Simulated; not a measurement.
# AgOF: what a guessed cell relaxes into, part 3 of 3

Aim: relax a trial structure of AgOF and see where it ends.

DFT PBE, scalar-relativistic, plane waves, PAW.

## 5. Final relaxation

The end of the coarse run is the new start.

input.yaml reads:

```yaml
crystal:
  lattice:
    - [3.0697373542, 0.0, 0.0]
    - [-1.5348686771, 2.6584705317, 0.0]
    - [0.0, 0.0, 32.37411556]
  atoms:
    - { symbol: Ag, position: [0.0, 0.0, 0.2928558772], spin: 0.34 }
    - { symbol: O, position: [0.0, 0.0, 0.3516788732], spin: 1.22 }
    - { symbol: F, position: [0.0, 0.0, 0.2341301774], spin: 0.2 }
  periodic: [true, true, false]
basis:
  ecutwfc: 420
kpoints:
  mp_grid: { grid: [18, 18, 1] }
hamiltonian:
  xc: pbe
scf:
  occupations: { method: gaussian, width: 0.1 }
output:
  forces: true
  stress: true
  eigenvalues: true
  populations: true
  write_density: true
  write_potential: true
  elf: true
  volumetric_format: npy
magnetization:
  spin_polarized: true
relax:
  adjacent_minimum: "off"
  f_tol: 0.01
  max_steps: 80
  cell: { stress_2d_tol: 0.02 }
```

Started as:

```
$ dft run input.yaml --threads 1 --pin off --max-ram 2560MiB --backend cpu --events-out ev --progress --plain --runs-dir out
```

Log:

```text
Warning: RAYON_NUM_THREADS=1 ignored (pool sized by the plan → 1); use --threads N
Engine: dft, aarch64-unknown-linux-gnu
Pseudopotentials: kind: paw
Pseudopotential: Ag, paw, valence charge 19, recommended cutoff 420 eV (normal), Ag.paw
Pseudopotential: O, paw, valence charge 6, recommended cutoff 420 eV (normal), O.paw
Pseudopotential: F, paw, valence charge 7, recommended cutoff 420 eV (normal), F.paw
Functional definition: PBE
  parameter kappa = 0.804
  parameter beta = 0.06672455060314922
  exchange = pbe_x(kappa = kappa, mu = beta*pi^2/3)
  correlation = pbe_c(beta = beta)
Crystal: 3 atoms, lattice volume = 264.199 Å³
Basis set: ecut = 420 eV, 5125 PW (Γ), exchange–correlation on 48×48×450 points (8 copies of the dense FFT grid, shifted against one another)
Bands: 21, of which v1, the nominal top of the filled ones, is band 16 counted from 1 (15 counted from 0)
Symmetry: 12 space group operations
Space group: P6mm (ITA 183), of the structure as read, at distance tolerance 6.4e-5 Å
Magnetic group: BNS 183.185 (UNI 1415), of the structure as read, at distance tolerance 6.4e-5 Å
k-points: 37 of 324
Non-local potential: Ag, projectors of the file, l = 0: 3, l = 1: 2, l = 2: 2, l = 3: 1
Non-local potential: O, projectors of the file, l = 0: 2, l = 1: 2, l = 2: 1
Non-local potential: F, projectors of the file, l = 0: 2, l = 1: 2, l = 2: 1
PAW form: soft (Blöchl's): semilocal exchange-correlation on the pseudo side does not see the compensation charge
PAW one-centre angular grid: Ag, 590 points (default); XC on 64 Gauss nodes
PAW one-centre angular grid: O, 110 points (default); XC on 64 Gauss nodes
PAW one-centre angular grid: F, 110 points (default); XC on 64 Gauss nodes
Initial density: superposition of atomic densities (neutral atoms: chi_scale 0, normalization atom)
Starting moments: Σ|m| = 1.76 μB on 3 of 3 sites
Initial wavefunctions: pseudopotential atomic-orbital guess
Functional: x = pbe(κ = 0.804, μ = 0.2195149727645171), c = pbe(β = 0.06672455060314922)
SCF iter   1: F=—  HF=-8965.227398 eV  |F-HF|=—  |Δ(HF+E_count)|=         —  Δρ=5.97e-2 (↑3.70e-2 ↓5.97e-2)  dr2=4.27e1  dr2_m=7.18e-1  M=0.785 μB ∫|m|=0.865 μB  β_m=0.30  ethr=3.10e-3  ⟨swp⟩=8.4  Hψ=9448  notcnv=0
preconditioner: auto → LDOS  [metal: Δε(μ)=0.008 eV  Ē_g=12.777 eV  σ=0.100 eV  W_gap=0.05  n_scr=18 (ndim 8)  ℏωp=11.2 eV  f_vac=0.799  D(μ)=3.97/eV (n_scr^D=16)]
spin=Collinear: LDOS preconditioning applied to the charge; magnetization (m = ρ↑ − ρ↓) channel mixes plain (no charge-response kernel on spin).
SCF iter   2: F=—  HF=-8963.926831 eV  |F-HF|=—  |Δ(HF+E_count)|=    1.30e0  Δρ=4.97e-2 (↑3.44e-2 ↓4.97e-2)  dr2=3.57e1  dr2_m=2.96e-1  M=0.803 μB ∫|m|=0.870 μB  β_m=0.30  ethr=3.10e-3  ⟨swp⟩=2.8  Hψ=2615  notcnv=0  defer=38
SCF iter   3: F=—  HF=-8961.205193 eV  |F-HF|=—  |Δ(HF+E_count)|=    2.72e0  Δρ=6.59e-2 (↑4.74e-2 ↓6.59e-2)  dr2=8.58e1  dr2_m=4.30e-1  M=0.669 μB ∫|m|=0.742 μB  β_m=0.30  ethr=3.10e-3  ⟨swp⟩=5.0  Hψ=4747  notcnv=0  defer=37
SCF iter   4: F=—  HF=-8960.084227 eV  |F-HF|=—  |Δ(HF+E_count)|=    1.12e0  Δρ=4.29e-2 (↑3.13e-2 ↓4.29e-2)  dr2=3.06e1  dr2_m=2.27e-1  M=1.092 μB ∫|m|=1.121 μB  β_m=0.30  ethr=3.10e-3  ⟨swp⟩=4.3  Hψ=3197  notcnv=0  defer=7
SCF iter   5: F=—  HF=-8960.414157 eV  |F-HF|=—  |Δ(HF+E_count)|=   3.30e-1  Δρ=2.81e-2 (↑7.90e-3 ↓2.81e-2)  dr2=8.62e0  dr2_m=4.03e-1  M=1.230 μB ∫|m|=1.261 μB  β_m=0.30  ethr=3.10e-3  ⟨swp⟩=5.5  Hψ=5483  notcnv=0  defer=22
SCF iter   6: F=—  HF=-8960.301500 eV  |F-HF|=—  |Δ(HF+E_count)|=   1.13e-1  Δρ=1.89e-2 (↑1.25e-2 ↓1.89e-2)  dr2=2.25e0  dr2_m=4.48e-1  M=1.430 μB ∫|m|=1.461 μB  β_m=0.30  ethr=3.10e-3  ⟨swp⟩=4.1  Hψ=3176  notcnv=0  defer=35
SCF iter   7: F=—  HF=-8960.344539 eV  |F-HF|=—  |Δ(HF+E_count)|=   4.30e-2  Δρ=1.65e-2 (↑1.03e-2 ↓1.65e-2)  dr2=2.02e0  dr2_m=2.90e-1  M=1.503 μB ∫|m|=1.533 μB  β_m=0.30  ethr=3.10e-3  ⟨swp⟩=3.9  Hψ=3288  notcnv=0  defer=52
SCF iter   8: F=—  HF=-8960.289469 eV  |F-HF|=—  |Δ(HF+E_count)|=   5.51e-2  Δρ=1.34e-2 (↑8.39e-3 ↓1.34e-2)  dr2=1.43e0  dr2_m=1.82e-1  M=1.568 μB ∫|m|=1.597 μB  β_m=0.30  ethr=3.10e-3  ⟨swp⟩=3.6  Hψ=2607  notcnv=0  defer=43
SCF iter   9: F=—  HF=-8960.239281 eV  |F-HF|=—  |Δ(HF+E_count)|=   5.02e-2  Δρ=8.62e-3 (↑6.76e-3 ↓8.62e-3)  dr2=6.24e-1  dr2_m=8.32e-2  M=1.571 μB ∫|m|=1.602 μB  β_m=0.30  ethr=3.10e-3  ⟨swp⟩=2.3  Hψ=2268  notcnv=0  defer=36
SCF iter  10: F=—  HF=-8960.354477 eV  |F-HF|=—  |Δ(HF+E_count)|=   1.15e-1  Δρ=2.17e-2 (↑7.90e-3 ↓2.17e-2)  dr2=8.62e0  dr2_m=1.24e-1  M=1.338 μB ∫|m|=1.388 μB  β_m=0.30  ethr=1.95e-3  ⟨swp⟩=4.5  Hψ=2689  notcnv=0  defer=41
SCF iter  11: F=—  HF=-8960.202839 eV  |F-HF|=—  |Δ(HF+E_count)|=   1.52e-1  Δρ=5.93e-3 (↑5.51e-3 ↓5.93e-3)  dr2=4.73e-2  dr2_m=7.59e-2  M=1.587 μB ∫|m|=1.622 μB  β_m=0.30  ethr=1.95e-3  ⟨swp⟩=4.1  Hψ=2744  notcnv=0  defer=36
SCF iter  12: F=—  HF=-8960.218263 eV  |F-HF|=—  |Δ(HF+E_count)|=   1.54e-2  Δρ=5.78e-3 (↑4.18e-3 ↓5.78e-3)  dr2=8.41e-2  dr2_m=5.77e-2  M=1.644 μB ∫|m|=1.681 μB  β_m=0.30  ethr=1.48e-4  ⟨swp⟩=2.4  Hψ=2098  notcnv=0  defer=32
SCF iter  13: F=—  HF=-8960.229575 eV  |F-HF|=—  |Δ(HF+E_count)|=   1.13e-2  Δρ=4.82e-3 (↑3.15e-3 ↓4.82e-3)  dr2=9.23e-2  dr2_m=3.53e-2  M=1.664 μB ∫|m|=1.703 μB  β_m=0.30  ethr=1.48e-4  ⟨swp⟩=2.4  Hψ=1905  notcnv=0  defer=31
Mixer restart at iter 13: flushing history
spin-set hold released at iteration 13 (site moments contracting): the magnetisation degrees of freedom join the quasi-Newton model from the next iteration; the mixer history was flushed
SCF iter  14: F=—  HF=-8960.235026 eV  |F-HF|=—  |Δ(HF+E_count)|=   5.45e-3  Δρ=4.33e-3 (↑2.48e-3 ↓4.33e-3)  dr2=1.07e-1  dr2_m=2.49e-2  M=1.701 μB ∫|m|=1.741 μB  β_m=0.65  ethr=1.48e-4  ⟨swp⟩=2.3  Hψ=1842  notcnv=0  defer=30
SCF iter  15: F=—  HF=-8960.240490 eV  |F-HF|=—  |Δ(HF+E_count)|=   5.46e-3  Δρ=3.41e-3 (↑1.83e-3 ↓3.41e-3)  dr2=1.30e-1  dr2_m=1.14e-2  M=1.762 μB ∫|m|=1.804 μB  β_m=0.82  ethr=1.48e-4  ⟨swp⟩=2.4  Hψ=1911  notcnv=0  defer=31
SCF iter  16: F=—  HF=-8960.239809 eV  |F-HF|=—  |Δ(HF+E_count)|=   6.81e-4  Δρ=1.42e-3 (↑8.82e-4 ↓1.42e-3)  dr2=2.24e-2  dr2_m=1.31e-3  M=1.750 μB ∫|m|=1.802 μB  β_m=0.84  ethr=1.48e-4  ⟨swp⟩=3.1  Hψ=2522  notcnv=0  defer=33
SCF iter  17: F=—  HF=-8960.239657 eV  |F-HF|=—  |Δ(HF+E_count)|=   1.52e-4  Δρ=3.92e-4 (↑2.19e-4 ↓3.92e-4)  dr2=1.91e-3  dr2_m=1.09e-4  M=1.756 μB ∫|m|=1.808 μB  β_m=0.92  ethr=7.00e-5  ⟨swp⟩=2.4  Hψ=2224  notcnv=0  defer=41
SCF iter  18: F=—  HF=-8960.239679 eV  |F-HF|=—  |Δ(HF+E_count)|=   2.18e-5  Δρ=7.83e-5 (↑6.01e-5 ↓7.83e-5)  dr2=5.23e-5  dr2_m=4.51e-6  M=1.759 μB ∫|m|=1.812 μB  β_m=0.90  ethr=5.98e-6  ⟨swp⟩=2.1  Hψ=2110  notcnv=0  defer=44
SCF iter  19: F=—  HF=-8960.240157 eV  |F-HF|=—  |Δ(HF+E_count)|=   4.78e-4  Δρ=2.73e-5 (↑2.34e-5 ↓2.73e-5)  dr2=4.59e-6  dr2_m=3.88e-7  M=1.760 μB ∫|m|=1.813 μB  β_m=0.89  ethr=1.63e-7  ⟨swp⟩=3.1  Hψ=3160  notcnv=0  defer=41
SCF iter  20: F=—  HF=-8960.240160 eV  |F-HF|=—  |Δ(HF+E_count)|=   3.16e-6  Δρ=1.07e-5 (↑1.07e-5 ↓1.05e-5)  dr2=1.74e-6  dr2_m=4.71e-8  M=1.761 μB ∫|m|=1.814 μB  β_m=0.86  ethr=1.43e-8  ⟨swp⟩=3.2  Hψ=3279  notcnv=0  defer=41
SCF iter  21: F=—  HF=-8960.240162 eV  |F-HF|=—  |Δ(HF+E_count)|=   1.94e-6  Δρ=7.36e-6 (↑7.31e-6 ↓7.36e-6)  dr2=9.10e-7  dr2_m=2.29e-8  M=1.761 μB ∫|m|=1.814 μB  β_m=0.84  ethr=5.42e-9  ⟨swp⟩=2.5  Hψ=2591  notcnv=0  defer=41
SCF iter  22: F=—  HF=-8960.240162 eV  |F-HF|=—  |Δ(HF+E_count)|=   6.14e-7  Δρ=3.27e-6 (↑2.25e-6 ↓3.27e-6)  dr2=1.10e-7  dr2_m=5.13e-9  M=1.760 μB ∫|m|=1.814 μB  β_m=0.86  ethr=2.84e-9  ⟨swp⟩=1.9  Hψ=1887  notcnv=0  defer=41
iter 23 did not close the SCF: its close was put off until two iterations running show no level that it waits for move by more than its bar (scf_convergence_deferred on its scf_iter line)
SCF iter  23: F=-8960.240163 eV  HF=-8960.240163 eV  |F-HF|=5.76e-8  |Δ(HF+E_count)|=   2.97e-7  Δρ=9.34e-7 (↑8.34e-7 ↓9.34e-7)  dr2=5.18e-9  dr2_m=1.48e-9  M=1.760 μB ∫|m|=1.813 μB  β_m=0.93  ethr=3.13e-10  ⟨swp⟩=25.4  Hψ=16865  notcnv=0
iter 24 did not close the SCF: its close was put off until two iterations running show no level that it waits for move by more than its bar (scf_convergence_deferred on its scf_iter line)
SCF iter  24: F=-8960.240163 eV  HF=-8960.240163 eV  |F-HF|=7.26e-10  |Δ(HF+E_count)|=   6.16e-8  Δρ=3.06e-7 (↑3.06e-7 ↓3.02e-7)  dr2=3.13e-10  dr2_m=9.13e-11  M=1.760 μB ∫|m|=1.813 μB  β_m=0.90  ethr=1.62e-11  ⟨swp⟩=11.6  Hψ=11847  notcnv=0
SCF iter  25: F=-8960.240163 eV  HF=-8960.240163 eV  |F-HF|=2.73e-11  |Δ(HF+E_count)|=  8.60e-10  Δρ=1.35e-7 (↑7.57e-8 ↓1.35e-7)  dr2=9.35e-11  dr2_m=1.22e-11  M=1.760 μB ∫|m|=1.813 μB  ethr=1.00e-12  ⟨swp⟩=7.9  Hψ=10501  notcnv=0
SCF 1 converged in 25 iterations: F = -8960.240163 eV  dr2 = 9.35e-11
relax step   1: F+E_penalty+E_count = -8960.24016259 eV  Δ(F+E_penalty+E_count) = +0.000e0 eV  max|allowed force component| = 1.283e-2 eV/Å  Δτ_max = 0.0000 Å  P = -0.020 N/m  Ω = 264.199 Å³  fix = [c, alpha, beta]  reactions: c +0.000 N/m  (25 SCF iters, dr2 threshold 1.00e-7 eV, accepted)
[... 20 lines left out ...]
relax step   2: F+E_penalty+E_count = -8960.24024636 eV  Δ(F+E_penalty+E_count) = -8.377e-5 eV  max|allowed force component| = 5.278e-3 eV/Å  Δτ_max = 0.0002 Å  P = -0.016 N/m  Ω = 264.079 Å³  energy of the carried Pulay correction = +7.654e-5 eV  fix = [c, alpha, beta]  reactions: c -0.000 N/m  (10 SCF iters, dr2 threshold 1.03e-8 eV, accepted)
[... 16 lines left out ...]
relax step   3: F+E_penalty+E_count = -8960.24017867 eV  Δ(F+E_penalty+E_count) = +6.769e-5 eV  max|allowed force component| = 5.281e-3 eV/Å  Δτ_max = 0.0000 Å  P = -0.019 N/m  Ω = 264.079 Å³  fix = [c, alpha, beta]  reactions: c -0.000 N/m  stress off target by 1.86e-2 N/m on what of the cell is left free  SCF on the basis re-selected at this cell (its energy is not comparable with the rows above)  (10 SCF iters)
basis re-selected at this cell: Δ(F+E_penalty+E_count) = +6.769e-5 eV, ΔP = -0.002 N/m vs the last step (what re-selecting the basis moved, of the pressure what is left beyond the Pulay correction that the steps carried, after the strain that the cell walked since its last selection, with what the two solves' SCF thresholds leave and, on support functions, any second-order correction that the steps lacked; it is no measure of the basis error at this ecutwfc). This SCF's stress stands 1.86e-2 N/m from its target on what of the cell is left free (relax.cell.stress_2d_tol is 2.00e-2 N/m) and its largest allowed force component is 5.28e-3 eV/Å (relax.f_tol is 1.00e-2 eV/Å): within both
WARN: The output density's exchange-correlation potential varies sharply where the density is thin. Do not read a vacuum level from v_tot or v_xc, or from such a field of the output density. On a cell that repeats whose density bears no net charge and no dipole along the vacuum's axis use v_es (v_loc + v_h of the components); under efield.dipole_correction with no amplitude use v_es + v_field, which holds any external_charges[].barrier, or the levels of the report's work_function block, which leave it out; under a non-zero efield.amplitude the vacuum is tilted and has no level; on a cell that repeats and bears such a dipole with no correction it is tilted too, and efield.dipole_correction with no amplitude gives each side of its ramp a level where efield: is served; in a cell that repeats whose density bears a net charge (total_charge, or a fill off its count) it is curved and has none; of a slab under crystal.periodic whose density bears no net charge use v_es, which has a level on each side, short of where the two are joined; of another it falls or rises all the way out and has none; of a slab beside external_charges read slab_vacuum_level instead, which it has where they leave it neutral. The grid or the basis barely resolves most such structure, and the values can differ between equally converged runs; as a rule a tighter scf.convergence.dr2_threshold does not remove it. Where the density itself ripples (under the LDA too) a higher basis.ecutwfc lessens it. The files hold the spikes' plane waves up to the density's cutoff. Files: v_tot_of_output_density and the like, and their columns of v_z.tsv (output.write_potential); v_xc_of_output_density and the like, and their columns of v_comp_z.tsv (output.write_potential_components). Measured: with its Gaussian average of σ = 0.25 Å subtracted twice, the exchange-correlation potential is over 0.1 eV at 1879 of the grid points where the equally averaged density (valence and model cores) is under 1e-3 e/Å³, and 0.706 eV at the most among them, at an averaged density of 1.3e-8 e/Å³. The input density's (outcome.potential() and, of a run that writes arrays, v_tot and v_xc) is over 0.1 eV, so measured, at 1534 points of its own thin density, 0.542 eV at the most. See output.write_potential in the manual, Limitations
SCF converged after 10 iterations
Magnetization: 1.7582 μB (16.8791 up, 15.1209 down)
Absolute magnetization: 1.8116 μB (∫|ρ↑−ρ↓|, with the PAW one-centre terms)
Spin contamination: 0.0142 ħ² per cell (⟨S²⟩ above its minimum at these occupations)
Per-site moments (μB) at R_I (Å): [(0.2701825812693277, 0.7840851834766329), (1.0906045921782033, 0.7855610903234201), (0.16055965018300322, 0.7840851834766329)]
Free energy (F): -8960.240179 eV
Harris-Foulkes:  -8960.240179 eV  (|F-HF|=1.16e-10)
Internal energy: -8960.226639 eV  (E = F + TS)
E sigma→0 (E₀):  -8960.233409 eV
Entropy (-TS):   -0.013540 eV (-4.513 meV/atom)
Fermi energy:    -9.328141 eV
--- Per-component energies (eV) ---
  E_band       = -947.235472
  E_kinetic    = 895.158733
  E_local      = -79120.002728  (includes V_loc(G=0)·N_el)
  E_nonlocal   = 201.659916
  E_hartree    = 39003.643369
  E_xc         = -333.574767
  E_vxc        = -424.632078  (∫ρ·V_xc dr)
  E_paw        = -4256.153641  (= ΣΔE_a)
  E_vpaw       = -506.710520  (= ΣTr[D̂ρ^β])
  E_aug_tail   = 0.004493  (compensation charges beyond the density's cutoff)
  E_ewald      = 34649.037986
  E_smearing   = -0.013540  (= −TS)
  E_closure    = -0.000000  (closes the sum)
  Σ components = -8960.240179   (vs F -8960.240179, Δ=0.00e0)
--- Forces (eV/Å), atoms counted from 1 ---
  atom   1  Ag     0.00000000     0.00000000    -0.00527004
  atom   2  O     -0.00000000    -0.00000000     0.00133036
  atom   3  F     -0.00000000    -0.00000000     0.00397340
  max |Σ_I F_I| component: 3.37e-5 eV/Å
--- 2D stress c σ (N/m, compression-positive) ---
       -0.018578      -0.000000      -0.000000
       -0.000000      -0.018578       0.000000
       -0.000000       0.000000      -0.000000
  P = ½ c Tr σ = -0.0186 N/m
--- Band table (eV; the first three rows and the last of 74) ---
  k-point 0 ↑: bands = ["-101.3250", "-65.0669", "-64.5909", "-64.5909", "-29.9550", "-27.4322", "-15.2121", "-13.5381", "-13.5381", "-13.3851", "-13.3851", "-13.3373", "-11.8700", "-10.9541", "-10.9541", "-9.7014", "-9.7014", "-5.5005", "-2.0624 (-2.0624°)", "-1.0122", "-0.4373"]
  k-point 1 ↑: bands = ["-101.3249", "-65.0667", "-64.5926", "-64.5914", "-29.9496", "-27.4220", "-15.1970", "-13.5826", "-13.5455", "-13.4048", "-13.3549", "-13.2768", "-11.8585", "-10.9897", "-10.9622", "-9.7311", "-9.7069", "-5.4865", "-1.9625 (-1.9625°)", "-0.9432", "-0.3728"]
  k-point 2 ↑: bands = ["-101.3245", "-65.0662", "-64.5975", "-64.5926", "-29.9340", "-27.3923", "-15.1561", "-13.7016", "-13.5663", "-13.4677", "-13.2673", "-13.0972", "-11.8279", "-11.0847", "-10.9859", "-9.8135", "-9.7227", "-5.4490", "-1.6750 (-1.6750°)", "-0.7341", "-0.1792"]
  k-point 36 ↓: bands = ["-101.0499", "-64.6733", "-64.4192", "-64.4192", "-29.4543", "-24.9814", "-14.3259", "-13.8589", "-13.8589", "-13.1040", "-13.1040", "-10.8642", "-10.5756", "-10.5756", "-9.2861", "-9.2861", "-8.7143", "-2.5470", "-2.5470", "0.4624", "4.9095"]
  ° read free of the cell's end (the report's vacuum.weakly_bound_levels)
--- Relaxed structure (2 steps of the walk, 2 accepted, 1 SCFs on fresh bases) ---
  F+E_penalty+E_count = -8960.24017867 eV   max|allowed force component| = 5.281e-3 eV/Å   (the final SCF, on the basis selected at the relaxed cell)
  cell:  # Å, volume = 264.0790 Å³
    - [3.0690405985157763, 2.5785140463784185e-20, -6.472885389865662e-135]
    - [-1.5345202992578881, 2.6578671235604605, 1.2792379429972674e-134]
    - [-6.826445243948149e-134, 1.1636954273379761e-133, 32.37411556]
  atoms:
    - { symbol: Ag, position: [2.042293030636034e-38, 3.5373746401666845e-74, 0.2928514695885234] }
    - { symbol: O, position: [-1.021146515318017e-38, -1.7686873200833423e-74, 0.3516759498578516] }
    - { symbol: F, position: [-1.021146515318017e-38, -1.7686873200833423e-74, 0.23413750835362512] }
--- Löwdin populations: 3 sites ---
  site symbol       q [e]    m [muB]
     0     Ag     18.1074     0.2793
     1      O      6.3266     1.3132
     2      F      7.4256     0.1822
  spilling = 0.004389 (of n_electrons = 32.000000)
```

Wall time 6.7 min (1 thread of Arm Neoverse N1, shared host); peak memory 0.7 GiB.

Step by step:

```csv
step,energy from step 1 (eV/cell),largest force component (eV/Å),area (Å²)
1,0.0000,0.0128,8.161
2,-0.0001,0.0053,8.157
3,0.0000,0.0053,8.157
```

Step 1 is the start. The plane-wave basis is chosen anew at step 3, where the geometry repeats and the energy can jump.

```csv
,before,after
a (Å),3.070,3.069
b (Å),3.070,3.069
γ (°),120.0,120.0
area (Å²/atom),2.72,2.72
thickness between outermost nuclei (Å),3.81,3.81
shortest distance (Å),1.901,1.901
layer group,p6mm (No. 77),p6mm (No. 77)
```

Per atom:

```csv
atom,moment in the atom's sphere (μB),Löwdin electrons
Ag1,0.27,18.11
O2,1.09,6.33
F3,0.16,7.43
```

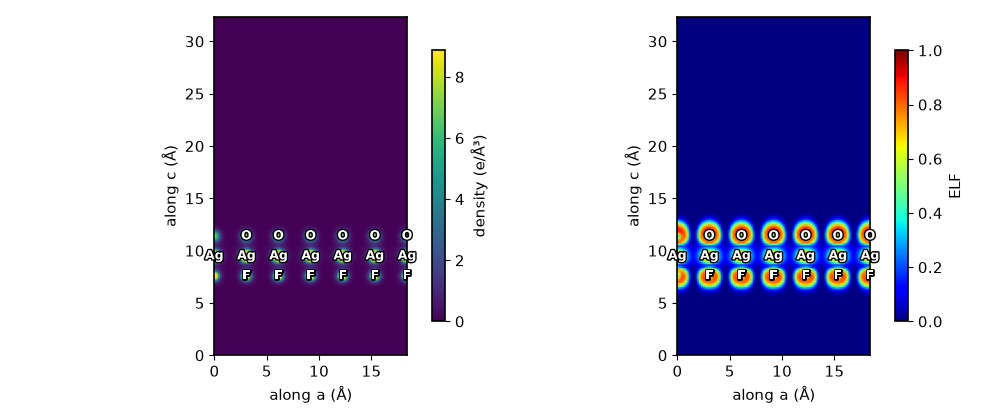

Density (left) and ELF (right) in a lattice plane of the grid's cell (edges 3.07 and 32.37 Å, at 0.000 of the third edge), which holds Ag and O and F. Only atoms in the plane are labelled; the density scale stops at 8.87 e/Å³. Both are smooth fields of the valence electrons: close to the nuclei they are not physical.

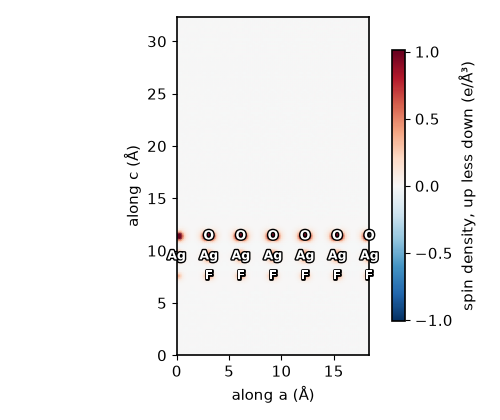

Spin density in a lattice plane of the grid's cell (edges 3.07 and 32.37 Å, at 0.000 of the third edge), which holds Ag and O and F.

Outside the cores ELF peaks at 0.89 beside O, off the lines to its neighbours, 0.6 Å from O; 0.84 beside F, off the lines to its neighbours, 0.5 Å from F; 0.82 in the shell around O, 0.6 Å from O.

## 6. What came out

What follows sums up all 3 parts. Changes of volume or cell count from the first structure of part 1.

| quantity | value |
| --- | --- |
| symmetry at the end (tolerance 0.05 Å) | layer group p6mm (No. 77) |
| relaxed cell | a = 3.069 Å, b = 3.069 Å, γ = 120.0° |
| area | 2.72 Å²/atom |
| thickness between outermost nuclei | 3.81 Å |
| energy over the elements (uncorrected; H, N, O, F and Cl as molecules) | +0.29 eV/atom |
| gap on the mesh | none (metal) |
| total moment | 1.76 μB/cell |

In words: The layer group p6mm (No. 77) is kept, and the area per atom shrinks by 3.9 % from the first guess. With a positive formation energy it can't be a ground state. No finished test with a distortion of lower symmetry is shown, so the end may be a saddle point. Other magnetic orders were not searched.
